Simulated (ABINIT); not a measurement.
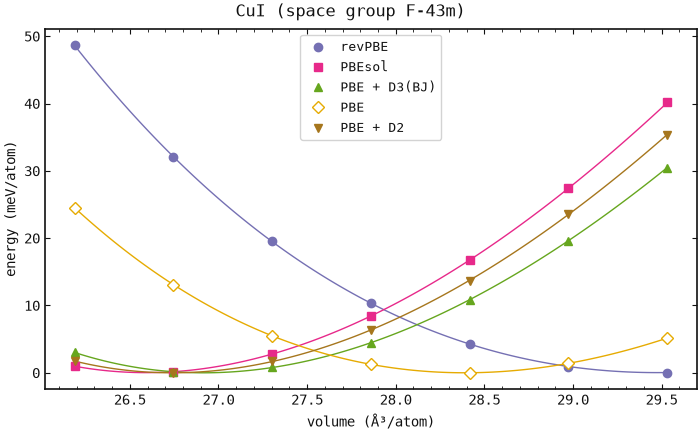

The plot gives the computed energy against volume, with one curve for each functional, for CuI (space group F-43m).

Method: plane-wave DFT, no spin polarisation; energies at scaled volumes of the given cell, shape and fractions fixed, counted from the fit's minimum, third-order Birch-Murnaghan fit (ABINIT 10.8.3). All runs: no spin polarisation.

- k mesh: 8×8×8
- occupations: Fermi–Dirac
- smearing width: 0.05 eV
- potentials: JTH PAW PBE v2.0

Settings that differ: revPBE: wave cutoff 707 eV; PBEsol: wave cutoff 599 eV; PBE + D3(BJ): wave cutoff 707 eV; PBE: wave cutoff 707 eV; PBE + D2: wave cutoff 544 eV.

Order the curves by fitted equilibrium volume, smallest first.

Answer. PBEsol 26.590, PBE + D2 26.740, PBE + D3(BJ) 26.916, PBE 28.390, revPBE 29.473 Å³/atom.

Caveats: cutoff too low for stress (PBEsol); the fit and the printed pressures don't fully agree, or the minimum lies near the end of the range (revPBE); pressures at fixed basis lie under the slope of the energies; the cutoff is too low for a sound stress, which is left out (PBEsol, PBE + D2).

The computed values:

revPBE:
| volume (Å³/atom) | energy (meV/atom) |
| --- | --- |
| 26.19 | 48.69 |
| 26.75 | 32.10 |
| 27.30 | 19.54 |
| 27.86 | 10.31 |
| 28.42 | 4.26 |
| 28.97 | 0.90 |
| 29.53 | 0.02 |

PBEsol:
| volume (Å³/atom) | energy (meV/atom) |
| --- | --- |
| 26.19 | 0.96 |
| 26.75 | 0.13 |
| 27.30 | 2.76 |
| 27.86 | 8.42 |
| 28.42 | 16.78 |
| 28.97 | 27.39 |
| 29.53 | 40.16 |

PBE + D3(BJ):
| volume (Å³/atom) | energy (meV/atom) |
| --- | --- |
| 26.19 | 3.03 |
| 26.75 | 0.13 |
| 27.30 | 0.82 |
| 27.86 | 4.45 |
| 28.42 | 10.86 |
| 28.97 | 19.60 |
| 29.53 | 30.46 |

PBE:
| volume (Å³/atom) | energy (meV/atom) |
| --- | --- |
| 26.19 | 24.53 |
| 26.75 | 13.07 |
| 27.30 | 5.53 |
| 27.86 | 1.23 |
| 28.42 | 0.01 |
| 28.97 | 1.39 |
| 29.53 | 5.15 |

PBE + D2:
| volume (Å³/atom) | energy (meV/atom) |
| --- | --- |
| 26.19 | 1.73 |
| 26.75 | 0.02 |
| 27.30 | 1.69 |
| 27.86 | 6.36 |
| 28.42 | 13.64 |
| 28.97 | 23.62 |
| 29.53 | 35.33 |

Wall time of the runs with 2 atoms in the input: PBE+D2 equation of state, 3.4 min; PBE equation of state, 3.9 min; PBE+D3(BJ) equation of state, 3.9 min; PBEsol equation of state, 4.2 min; revPBE equation of state, 5.2 min. They ran on one thread of Arm Neoverse V1 or Arm Neoverse V2. Launch command: `abinit run.abi > log 2>&1`. This isn't a like-for-like benchmark. The hosts were shared, so the times are rough.
